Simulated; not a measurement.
# Single-point calculation of LaNi$_{2}$B$_{2}$C

- system: LaNi$_{2}$B$_{2}$C (I4/mmm, 24 atoms in the cell)
- method: DFT r2SCAN, scalar-relativistic, plane waves, PAW, no spin polarisation

The structure derives from a Materials Project entry. It belongs to a series of runs on one base structure; here: the perfect crystal in a cell of 24 atoms. Figures and captions count atoms from 1; the log counts them from 0 in places.

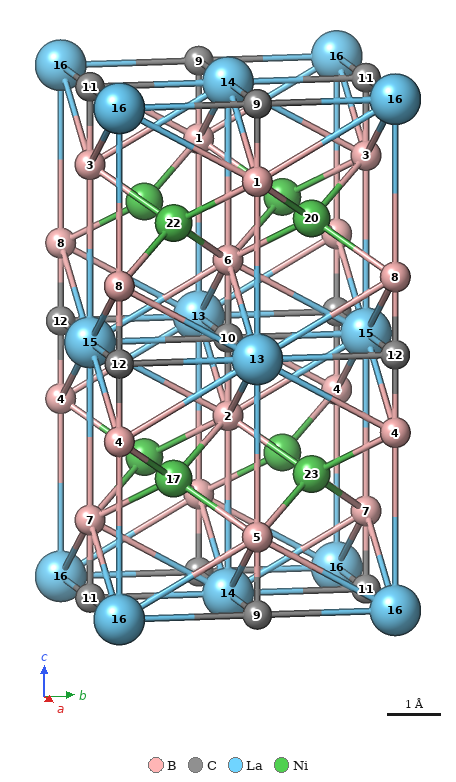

Figure 1. The structure (ball-and-stick view of the cell of the calculation, seen slightly off an axis; atoms are numbered from 1 in the order of the input). An atom can appear more than once, as a periodic image.

**The input**
```yaml
crystal:
  lattice:
    - [3.7757483413, -3.7757483413, 0.0]
    - [3.7757483413, 3.7757483413, 0.0]
    - [0.0, 0.0, 9.793754941]
  atoms:
    - { symbol: B, position: [0.0, 0.5, 0.8477542474] }
    - { symbol: B, position: [0.5, 0.5, 0.3477542474] }
    - { symbol: B, position: [0.5, 0.0, 0.8477542474] }
    - { symbol: B, position: [0.0, 0.0, 0.3477542474] }
    - { symbol: B, position: [0.0, 0.5, 0.1522457526] }
    - { symbol: B, position: [0.5, 0.5, 0.6522457526] }
    - { symbol: B, position: [0.5, 0.0, 0.1522457526] }
    - { symbol: B, position: [0.0, 0.0, 0.6522457526] }
    - { symbol: C, position: [0.0, 0.5, 0.0] }
    - { symbol: C, position: [0.5, 0.5, 0.5] }
    - { symbol: C, position: [0.5, 0.0, 0.0] }
    - { symbol: C, position: [0.0, 0.0, 0.5] }
    - { symbol: La, position: [0.0, 0.5, 0.5] }
    - { symbol: La, position: [0.5, 0.5, 0.0] }
    - { symbol: La, position: [0.5, 0.0, 0.5] }
    - { symbol: La, position: [0.0, 0.0, 0.0] }
    - { symbol: Ni, position: [0.75, 0.25, 0.25] }
    - { symbol: Ni, position: [0.25, 0.25, 0.75] }
    - { symbol: Ni, position: [0.25, 0.75, 0.25] }
    - { symbol: Ni, position: [0.75, 0.75, 0.75] }
    - { symbol: Ni, position: [0.25, 0.25, 0.25] }
    - { symbol: Ni, position: [0.75, 0.25, 0.75] }
    - { symbol: Ni, position: [0.75, 0.75, 0.25] }
    - { symbol: Ni, position: [0.25, 0.75, 0.75] }
basis:
  ecutwfc: 500
  xc_grid: 3
kpoints:
  mp_grid: { grid: [4, 4, 2], shift: [0.5, 0.5, 0.5] }
hamiltonian:
  xc: r2scan
scf:
  occupations: { method: gaussian, width: 0.05 }
output:
  forces: true
  stress: true
  eigenvalues: true
```

Hardware: 8 threads of AMD EPYC (Zen 3), 32 GiB of memory available, shared host.

Run as:
```bash
dft run input.yaml --threads 8 --pin off --max-ram 14336MiB --backend cpu --events-out ev --progress --plain --runs-dir out
```

**What the program printed**
```
Engine: dft, x86_64-unknown-linux-gnu
Pseudopotentials: kind: paw
Pseudopotential: B, paw, valence charge 3, recommended cutoff 500 eV (meta_gga), B.paw
Pseudopotential: C, paw, valence charge 4, recommended cutoff 500 eV (meta_gga), C.paw
Pseudopotential: La, paw, valence charge 11, recommended cutoff 500 eV (meta_gga), La.paw
Pseudopotential: Ni, paw, valence charge 18, recommended cutoff 500 eV (meta_gga), Ni.paw
Functional definition: r2SCAN
  parameter k0 = 0.174
  parameter k1 = 0.065
  parameter a1 = 4.9479
  exchange = r2scan_x(k0 = k0, k1 = k1, a1 = a1)
  correlation = r2scan_c
Crystal: 24 atoms, lattice volume = 279.245 Å³
Basis set: ecut = 500 eV, 7103 PW (Γ), exchange–correlation on 120×120×216 points (27 copies of the dense FFT grid, shifted against one another)
Bands: 138, of which v1, the nominal top of the filled ones, is band 114 counted from 1 (113 counted from 0)
Symmetry: 64 space group operations
Space group: I4/mmm (ITA 139), of the structure as read, at distance tolerance 6.5e-5 Å
k-points: 3 of 32
Non-local potential: B, projectors of the file, l = 0: 2, l = 1: 2, l = 2: 1
Non-local potential: C, projectors of the file, l = 0: 2, l = 1: 2, l = 2: 1
Non-local potential: La, projectors of the file, l = 0: 3, l = 1: 2, l = 2: 2, l = 3: 3
Non-local potential: Ni, projectors of the file, l = 0: 3, l = 1: 2, l = 2: 3, l = 3: 1
PAW form: soft (Blöchl's): semilocal exchange-correlation on the pseudo side does not see the compensation charge
PAW frozen core: B, regenerated for the run's functional (the file was generated under x = pbe(κ = 0.804, μ = 0.2195149727645171), c = pbe(β = 0.06672455060314922))
PAW frozen core: C, regenerated for the run's functional (the file was generated under x = pbe(κ = 0.804, μ = 0.2195149727645171), c = pbe(β = 0.06672455060314922))
PAW frozen core: La, regenerated for the run's functional (the file was generated under x = pbe(κ = 0.804, μ = 0.2195149727645171), c = pbe(β = 0.06672455060314922))
PAW frozen core: Ni, regenerated for the run's functional (the file was generated under x = pbe(κ = 0.804, μ = 0.2195149727645171), c = pbe(β = 0.06672455060314922))
PAW one-centre angular grid: B, 302 points (default); XC on 160 Gauss nodes
PAW one-centre angular grid: C, 302 points (default); XC on 239 of its mesh's 2573 points in the sphere
PAW one-centre angular grid: La, 974 points (default); XC on 160 Gauss nodes
PAW one-centre angular grid: Ni, 590 points (default); XC on 160 Gauss nodes
Initial density: superposition of atomic densities (neutral atoms: chi_scale 0, normalization atom), corrected by the library's trained network
Initial wavefunctions: pseudopotential atomic-orbital guess
Functional: x = r2scan, c = r2scan; τ floored in thin density (d = 2e-4 eV/Å³)
SCF iter   1: F=—  HF=-74091.011590 eV  |F-HF|=—  |Δ(HF+E_count)|=         —  Δρ=5.37e-2  dr2=7.35e0  dr2_τ=1.69e0  ethr=1.77e-3  ⟨swp⟩=6.3  Hψ=1701  notcnv=0  defer=5
preconditioner: auto → Kerker (q_TF=auto, 2.638 Å⁻¹)  [metal: Δε(μ)=0.027 eV  Ē_g=8.546 eV  σ=0.050 eV  W_gap=0.30  n_scr=84 (ndim 8)  ℏωp=27.8 eV  f_vac=0.000  D(μ)=20.96/eV (n_scr^D=238)]
SCF iter   2: F=—  HF=-74092.428733 eV  |F-HF|=—  |Δ(HF+E_count)|=    1.42e0  Δρ=8.41e-2  dr2=1.31e1  dr2_τ=1.16e-1  ethr=1.77e-3  ⟨swp⟩=4.7  Hψ=1040  notcnv=0  defer=52
SCF iter   3: F=—  HF=-74091.345159 eV  |F-HF|=—  |Δ(HF+E_count)|=    1.08e0  Δρ=1.65e-2  dr2=4.09e-1  dr2_τ=9.44e-3  ethr=1.77e-3  ⟨swp⟩=3.0  Hψ=618  notcnv=0  defer=48
SCF iter   4: F=—  HF=-74091.404933 eV  |F-HF|=—  |Δ(HF+E_count)|=   5.98e-2  Δρ=3.85e-2  dr2=3.08e0  dr2_τ=2.98e-2  ethr=1.79e-4  ⟨swp⟩=5.0  Hψ=674  notcnv=0  defer=30  recentre
automatic band count: iteration 4 solves 132 bands in place of 138: the levels show a gap, and the empty bands left out lie too high to hold charge; the band table lists the bands solved (type scf.n_extra_bands for more)
SCF iter   5: F=—  HF=-74091.232404 eV  |F-HF|=—  |Δ(HF+E_count)|=   1.73e-1  Δρ=1.78e-3  dr2=2.16e-2  dr2_τ=1.73e-4  ethr=1.79e-4  ⟨swp⟩=3.7  Hψ=588  notcnv=0  defer=30
SCF iter   6: F=—  HF=-74091.233274 eV  |F-HF|=—  |Δ(HF+E_count)|=   8.70e-4  Δρ=3.78e-3  dr2=3.51e-2  dr2_τ=3.54e-4  ethr=9.46e-6  ⟨swp⟩=2.3  Hψ=675  notcnv=0  defer=30
SCF iter   7: F=—  HF=-74091.232173 eV  |F-HF|=—  |Δ(HF+E_count)|=   1.10e-3  Δρ=2.33e-3  dr2=1.31e-2  dr2_τ=6.16e-5  ethr=9.46e-6  ⟨swp⟩=1.0  Hψ=366  notcnv=0  defer=30
SCF iter   8: F=—  HF=-74091.231274 eV  |F-HF|=—  |Δ(HF+E_count)|=   8.99e-4  Δρ=3.35e-4  dr2=3.24e-4  dr2_τ=3.70e-6  ethr=5.75e-6  ⟨swp⟩=2.0  Hψ=461  notcnv=0  defer=30
SCF iter   9: F=—  HF=-74091.231246 eV  |F-HF|=—  |Δ(HF+E_count)|=   2.79e-5  Δρ=1.10e-4  dr2=3.14e-5  dr2_τ=3.26e-7  ethr=1.42e-7  ⟨swp⟩=2.0  Hψ=580  notcnv=0  defer=30
SCF iter  10: F=—  HF=-74091.231177 eV  |F-HF|=—  |Δ(HF+E_count)|=   6.90e-5  Δρ=3.94e-5  dr2=3.77e-6  dr2_τ=3.98e-8  ethr=1.38e-8  ⟨swp⟩=2.0  Hψ=521  notcnv=0  defer=30
SCF iter  11: F=-74091.231177 eV  HF=-74091.231177 eV  |F-HF|=7.86e-9  |Δ(HF+E_count)|=   1.55e-7  Δρ=2.97e-6  dr2=2.41e-8  dr2_τ=6.45e-10  ethr=4.39e-11  ⟨swp⟩=13.3  Hψ=2371  notcnv=0
SCF 1 converged in 11 iterations: F = -74091.231177 eV  dr2 = 2.41e-8
  greatest PAW one-centre occupation: 1.001 electrons in one spin orbital (limit 2), on the Ni atom at site 23 (counted from 0), in its partial waves of l = 1
```

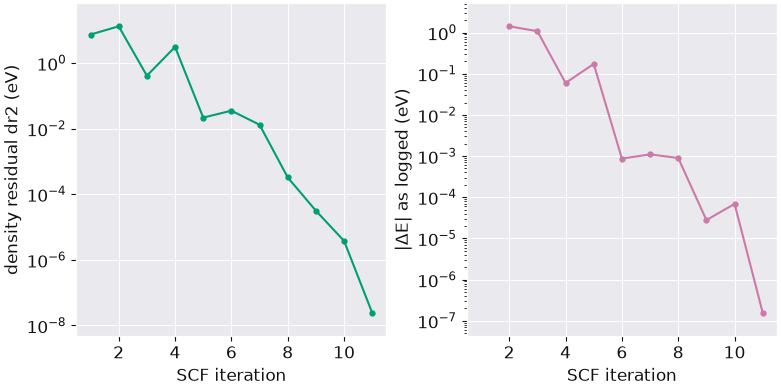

Figure 2. Convergence of the self-consistent field: density residual dr2 and size of the energy change against the SCF iteration. The residual comes down, with one marked jump up, by a factor of about 8, at step 4.

```
SCF converged after 11 iterations
Free energy (F): -74091.231177 eV
Harris-Foulkes:  -74091.231177 eV  (|F-HF|=7.86e-9)
Internal energy: -74091.203973 eV  (E = F + TS)
E sigma→0 (E₀):  -74091.217575 eV
Entropy (-TS):   -0.027204 eV (-1.133 meV/atom)
Fermi energy:    14.723148 eV
--- Per-component energies (eV) ---
  E_band       = -2714.189198
  E_kinetic    = 3795.675258
  E_local      = -38942.491064  (includes V_loc(G=0)·N_el)
  E_nonlocal   = 5708.668747
  E_hartree    = 16793.799653
  E_xc         = -1606.896321
  E_vxc        = -2179.662809  (∫ρ·V_xc dr)
  E_paw        = -35964.180719  (= ΣΔE_a)
  E_vpaw       = -4816.531661  (= ΣTr[D̂ρ^β])
  E_aug_tail   = 0.001878  (compensation charges beyond the density's cutoff)
  E_vtau       = 132.523160  (kinetic-family band-sum trace: ∫τ·v_τ [+ j·A + Jᵃ·Aᵃ] dr)
  E_ewald      = -23873.408275
  E_core_change = -2.373131  (= ΣΔE_core)
  E_smearing   = -0.027204  (= −TS)
  E_closure    = -0.000000  (closes the sum)
  Σ components = -74091.231177   (vs F -74091.231177, Δ=0.00e0)
--- Forces (eV/Å), atoms counted from 1 ---
  atom   1  B      0.00000000    -0.00000000    -0.03608026
  atom   2  B      0.00000000     0.00000000    -0.03608026
  atom   3  B     -0.00000000    -0.00000000    -0.03608026
  atom   4  B      0.00000000    -0.00000000    -0.03608026
  atom   5  B      0.00000000     0.00000000     0.03608026
  atom   6  B      0.00000000    -0.00000000     0.03608026
  atom   7  B     -0.00000000    -0.00000000     0.03608026
  atom   8  B      0.00000000    -0.00000000     0.03608026
  atom   9  C      0.00000000    -0.00000000     0.00000000
  atom  10  C      0.00000000     0.00000000     0.00000000
  atom  11  C      0.00000000     0.00000000    -0.00000000
  atom  12  C      0.00000000     0.00000000    -0.00000000
  atom  13  La     0.00000000     0.00000000    -0.00000000
  atom  14  La     0.00000000     0.00000000     0.00000000
  atom  15  La    -0.00000000     0.00000000    -0.00000000
  atom  16  La     0.00000000    -0.00000000     0.00000000
  atom  17  Ni     0.00000000     0.00000000    -0.00000000
  atom  18  Ni     0.00000000    -0.00000000     0.00000000
  atom  19  Ni     0.00000000    -0.00000000     0.00000000
  atom  20  Ni     0.00000000     0.00000000    -0.00000000
  atom  21  Ni    -0.00000000    -0.00000000    -0.00000000
  atom  22  Ni    -0.00000000    -0.00000000    -0.00000000
  atom  23  Ni    -0.00000000    -0.00000000     0.00000000
  atom  24  Ni     0.00000000     0.00000000    -0.00000000
  max |Σ_I F_I| component: 2.43e-17 eV/Å
--- Stress (GPa, compression-positive) ---
        0.543872       0.000000       0.000000
        0.000000       0.543872       0.000000
        0.000000       0.000000      -0.536904
  P = ⅓ Tr σ = 0.1836 GPa (1.836 kbar)
--- Band table (eV) ---
  k-point 0: bands = ["-92.2651", "-92.2651", "-92.2608", "-92.2608", "-92.2608", "-92.2608", "-92.2566", "-92.2566", "-51.2781", "-51.2781", "-51.2781", "-51.2781", "-51.2724", "-51.2724", "-51.2724", "-51.2723", "-51.2241", "-51.2241", "-51.2240", "-51.2240", "-51.2194", "-51.2194", "-51.2194", "-51.2194", "-51.0767", "-51.0766", "-51.0716", "-51.0716", "-51.0716", "-51.0716", "-51.0666", "-51.0666", "-18.4755", "-18.4727", "-18.3379", "-18.3379", "-2.6006", "-2.6006", "-2.3247", "-2.3247", "-2.2292", "-2.0905", "-2.0023", "-1.9983", "-1.8378", "-1.8378", "-1.6531", "-1.6531", "1.1568", "1.1747", "1.1747", "1.2991", "4.8104", "5.3638", "5.5668", "5.5668", "6.6743", "8.2839", "8.8595", "8.8595", "9.1399", "9.1399", "9.3084", "9.8788", "9.8818", "9.8818", "10.5009", "10.5172", "10.6103", "10.6852", "10.8959", "10.8959", "11.1163", "11.1163", "11.1345", "11.1433", "11.5383", "11.5483", "11.5483", "11.5655", "11.6834", "11.8111", "11.9578", "11.9578", "12.2294", "12.2294", "12.3379", "12.3379", "12.4385", "12.5612", "12.6490", "12.6490", "12.7782", "12.8274", "12.9845", "12.9845", "13.0829", "13.0829", "13.2326", "13.2549", "13.2570", "13.2570", "13.2923", "13.3810", "13.3874", "13.4129", "13.4626", "13.4626", "13.5527", "13.5813", "13.8299", "14.1296", "14.1296", "14.4465", "14.5604", "14.5604", "14.8060", "14.9144", "14.9627", "15.4722", "15.6784", "16.1219", "16.1219", "16.5700", "16.9954", "16.9954", "17.1676", "17.5975", "17.8524", "17.8524", "17.8588", "17.8978"]
  k-point 1: bands = ["-92.2639", "-92.2638", "-92.2621", "-92.2621", "-92.2596", "-92.2596", "-92.2578", "-92.2578", "-51.2764", "-51.2764", "-51.2741", "-51.2741", "-51.2623", "-51.2623", "-51.2569", "-51.2569", "-51.2399", "-51.2399", "-51.2349", "-51.2349", "-51.2227", "-51.2227", "-51.2208", "-51.2208", "-51.0752", "-51.0752", "-51.0731", "-51.0731", "-51.0701", "-51.0701", "-51.0680", "-51.0680", "-18.4341", "-18.4321", "-18.3770", "-18.3762", "-2.7744", "-2.7603", "-2.5622", "-2.5461", "-2.0979", "-2.0638", "-2.0565", "-1.9979", "-1.9367", "-1.8966", "-1.7790", "-1.7763", "1.8798", "1.8960", "1.9178", "2.0055", "4.8789", "5.1432", "5.3696", "5.4194", "6.9627", "7.6869", "8.4827", "8.8186", "9.2657", "9.2972", "9.5711", "9.5813", "9.8443", "9.8443", "10.0163", "10.0845", "10.1470", "10.3349", "10.5043", "10.5227", "10.9304", "10.9595", "10.9873", "11.1226", "11.2702", "11.3820", "11.6444", "11.7254", "11.8247", "11.9188", "12.0176", "12.0368", "12.1845", "12.3205", "12.3304", "12.3588", "12.4107", "12.4922", "12.6237", "12.6734", "12.7366", "12.8036", "12.8705", "12.9644", "12.9657", "13.0126", "13.0572", "13.0716", "13.1018", "13.1119", "13.1435", "13.1489", "13.3124", "13.3532", "13.3571", "13.3639", "13.3889", "13.6251", "13.6988", "14.0405", "14.6664", "14.6907", "14.7626", "14.7692", "15.2766", "15.3911", "15.5217", "15.9751", "16.2056", "16.2844", "16.3163", "16.7876", "16.9179", "17.1863", "17.2084", "17.2855", "17.5895", "17.6546", "17.7745", "17.9428"]
  k-point 2: bands = ["-92.2626", "-92.2626", "-92.2608", "-92.2608", "-92.2608", "-92.2608", "-92.2591", "-92.2591", "-51.2607", "-51.2607", "-51.2607", "-51.2607", "-51.2588", "-51.2588", "-51.2582", "-51.2582", "-51.2388", "-51.2387", "-51.2382", "-51.2382", "-51.2364", "-51.2364", "-51.2364", "-51.2364", "-51.0737", "-51.0737", "-51.0716", "-51.0716", "-51.0716", "-51.0716", "-51.0695", "-51.0695", "-18.4154", "-18.4142", "-18.3914", "-18.3914", "-3.1328", "-3.1328", "-3.0577", "-3.0496", "-2.0229", "-1.9643", "-1.9387", "-1.9387", "-1.6434", "-1.6434", "-1.5148", "-1.5147", "2.4605", "2.4605", "2.4669", "2.5269", "4.8906", "5.0872", "5.0872", "5.1863", "7.3191", "8.0054", "8.0054", "8.4492", "8.8857", "9.1635", "9.1635", "9.3157", "9.7536", "9.7648", "9.8210", "9.8334", "9.8334", "10.0117", "10.0117", "10.0757", "11.0374", "11.0374", "11.2241", "11.3180", "11.5001", "11.5186", "11.5186", "11.5249", "12.0093", "12.0796", "12.2311", "12.2311", "12.2421", "12.2470", "12.2470", "12.3915", "12.4370", "12.4370", "12.5697", "12.6570", "12.6570", "12.7153", "12.7313", "12.7313", "12.7319", "12.7541", "12.7687", "12.7975", "12.7975", "12.8197", "12.8382", "12.8978", "12.9519", "13.0865", "13.0865", "13.1309", "13.2746", "13.3198", "13.3198", "13.3964", "15.3587", "15.3587", "15.7380", "15.7394", "15.7438", "15.7438", "15.9625", "16.3849", "16.6920", "16.9129", "17.0588", "17.0588", "17.2813", "17.4698", "17.4698", "17.6009", "17.6084", "17.6711", "17.6711", "17.9194"]
```

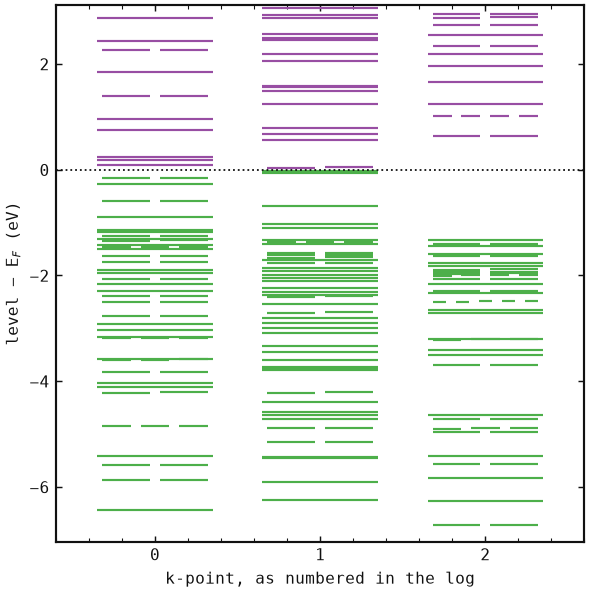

Figure 3. Kohn–Sham levels near the Fermi level (dotted) at the few k-points that the log prints; levels within 0.02 eV of each other stand side by side. The system is metallic on the full mesh.

**Results in brief**

```json
{"quantity": "outcome", "value": "converged"}
{"quantity": "space group (tolerance 0.01 Å)", "value": "I4/mmm (139)"}
{"quantity": "electrons treated", "value": "228"}
{"quantity": "free energy", "value": "−74091.2312 eV"}
{"quantity": "Fermi energy", "value": "14.723 eV"}
{"quantity": "gap on the k-point mesh", "value": "none (metallic)"}
{"quantity": "pressure", "value": "0.18 GPa"}
{"quantity": "largest force (length of the vector)", "value": "0.036 eV/Å"}
{"quantity": "wall time", "value": "5.3 s (CPU time 34 s)"}
{"quantity": "peak memory", "value": "1.3 GiB"}
```

The run has no spin polarisation, so a magnetic state may lie lower.
